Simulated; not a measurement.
## Single-point calculation of C6NO5SW (charge −1)

The run: single-point calculation of C6NO5SW, charge −1. Method and program: RKS PBE0-D4/def2-TZVPD.

The geometry comes from this level: PBE-D4/def2-SVP.

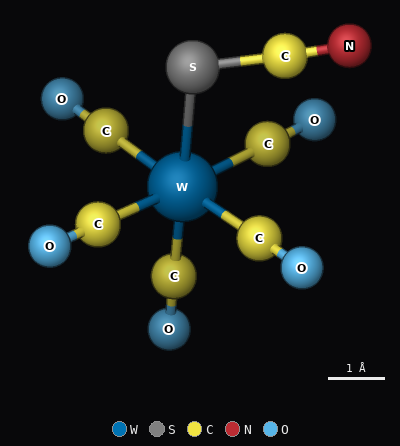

**Figure 1.** The input geometry (ball-and-stick view, seen at a tilt). Sticks mark near contacts. Bond lengths as drawn: C–N 1.19 Å, C–O 1.16 to 1.18 Å, C–S 1.68 Å, C–W 1.99 to 2.07 Å and S–W 2.66 Å.

## Input
```yaml
crystal:
  periodic: [false, false, false]
  atoms:
    - {symbol: W, position_ang: [-0.215636, -0.229394, -0.313501]}
    - {symbol: S, position_ang: [-0.205133, -0.182946, 2.342136]}
    - {symbol: C, position_ang: [0.927565, 1.006096, 2.715753]}
    - {symbol: N, position_ang: [1.716058, 1.834817, 3.028432]}
    - {symbol: C, position_ang: [-0.234047, -0.277987, -2.301877]}
    - {symbol: O, position_ang: [-0.238958, -0.300578, -3.479035]}
    - {symbol: C, position_ang: [1.850822, -0.230016, -0.263332]}
    - {symbol: O, position_ang: [3.014026, -0.246092, -0.234478]}
    - {symbol: C, position_ang: [-2.269377, -0.237249, -0.254184]}
    - {symbol: O, position_ang: [-3.436737, -0.244816, -0.224675]}
    - {symbol: C, position_ang: [-0.225329, 1.837977, -0.301195]}
    - {symbol: O, position_ang: [-0.246273, 3.001331, -0.297410]}
    - {symbol: C, position_ang: [-0.216704, -2.282002, -0.228943]}
    - {symbol: O, position_ang: [-0.220269, -3.449130, -0.187680]}
basis:
  gaussian: {orbitals: def2-TZVPD, initial_orbitals: start.molden}
total_charge: -1
hamiltonian: {xc: pbe0, dispersion: d4}
scf: {omitted_lower_state_checks: [starts]}
output: {orbitals: {seedname: orbitals}}
```

Hardware: 4 threads of Arm Neoverse V1, 23 GiB of memory available, shared host.

Launch command:
```bash
dft run in.yaml --threads 4 --pin off --events-out ev --progress --plain --max-ram 6963MiB
```

## Output
```
Functional definition: PBE0
  name "PBE0"
  cite "Adamo & Barone, J. Chem. Phys. 110, 6158 (1999) doi:10.1063/1.478522"
  cite "Perdew, Burke & Ernzerhof, Phys. Rev. Lett. 77, 3865 (1996) doi:10.1103/PhysRevLett.77.3865"
  parent pbe
  parameter a = 0.25
  parameter kappa = 0.804
  parameter beta = 0.06672455060314922
  exchange = (1 - a)*pbe_x(kappa = kappa, mu = beta*pi^2/3) + a*exact_x
  correlation = pbe_c(beta = beta)
these checks for a lower state are left out or cut short: starts
2874 factors; their error is unknown
mean field evaluation 1: about -30585.8260 eV, gradient 2.8e2 eV
mean field evaluation 2: about -30597.2360 eV, gradient 1.1e1 eV
mean field evaluation 4: about -30597.7139 eV, gradient 2.5e-3 eV
mean field evaluation 8: about -30597.8229 eV, gradient 1.8e-5 eV
mean field -30597.82294596 eV, -1124.4492533146 hartree, gradient 1.8e-5 eV, S^2 0.000000; 0 other end points of the search recorded, 0 dependent functions left out
reference -30597.82302203 eV, -1124.4492561102 hartree; 57, 57 occupied and 491, 491 virtual orbitals, 2874 factors
Total energy: -30598.42656438 eV, -1124.4714358825 hartree
Checks for a lower state left out: starts
```

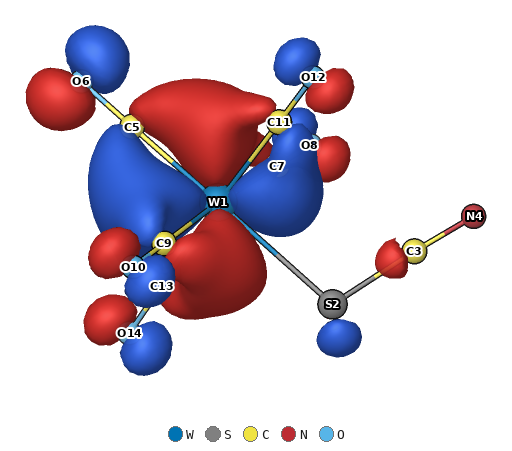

**Figure 2.** One frontier orbital at ±0.1 Å⁻³ᐟ² (red and blue are the two phases), seen from the side. The HOMO−1, at −3.16 eV. It lies mainly on W1 (45 %), C5 (10 %) and O6 (10 %).

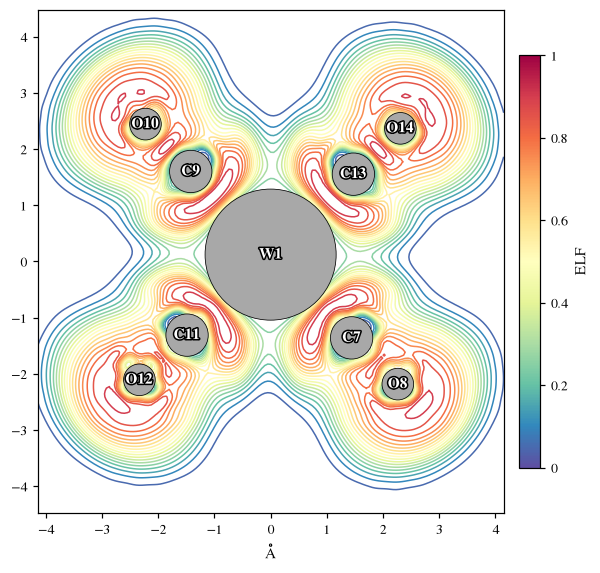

**Figure 3.** ELF on the plane of atoms C7, W1 and C13. Grey discs, where drawn, cover atomic cores. The section cuts through W, C and O sites. C–O (1.16 Å): the ELF peaks at about 0.85 between the atoms (a double or triple bond). C–W (2.05 Å): the ELF peaks at about 0.95 in the valence shell of C, 0.6 Å from its nucleus, and is about 0.20 at the midpoint.

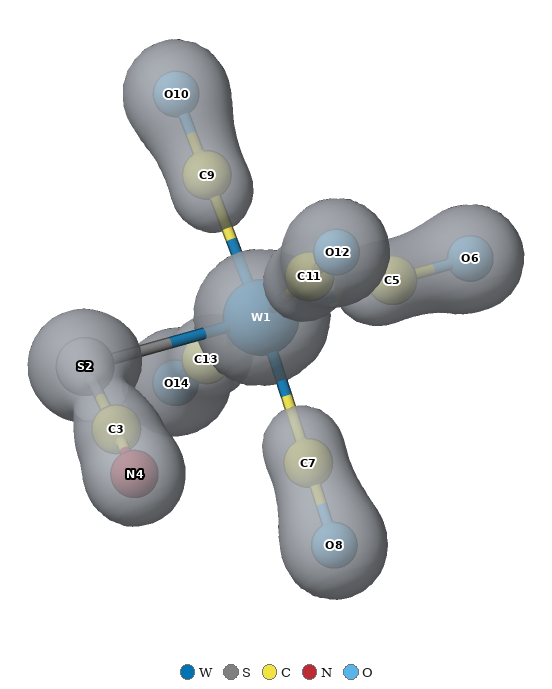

**Figure 4.** Isosurface of the total electron density at 1 e/Å³ (grey), seen at an oblique angle. At this value the surface falls into seven separate pieces. It is pinched off along the C–W (1.99 Å) contacts. On the grid the lowest density along these lines, outside the cores, is 3.3 e/Å³ (C–O, 1.16 Å), 3.1 e/Å³ (C–N, 1.19 Å), 1.4 e/Å³ (C–S, 1.68 Å) and 0.85 e/Å³ (C–W, 1.99 Å).

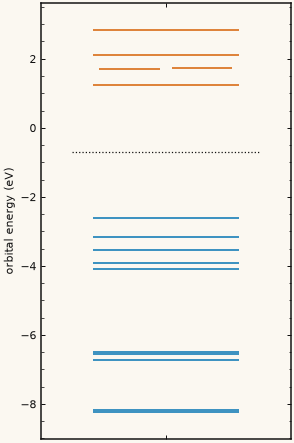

**Figure 5.** Orbital energies near the frontier; the dotted line parts filled from empty levels, and levels within 0.02 eV of each other stand side by side. Highest filled −2.62 eV, lowest empty 1.23 eV, 3.85 eV apart.

## Results in brief

```csv
quantity,value
outcome,converged
total energy,−30598.4266 eV
mean-field energy,−30597.8230 eV
dispersion energy,−0.6035 eV
SCF solution under orbital rotations,stable
HOMO,−2.62 eV
LUMO,1.23 eV
wall time,61 s (CPU time 3.8 min)
peak memory,3.6 GiB
```
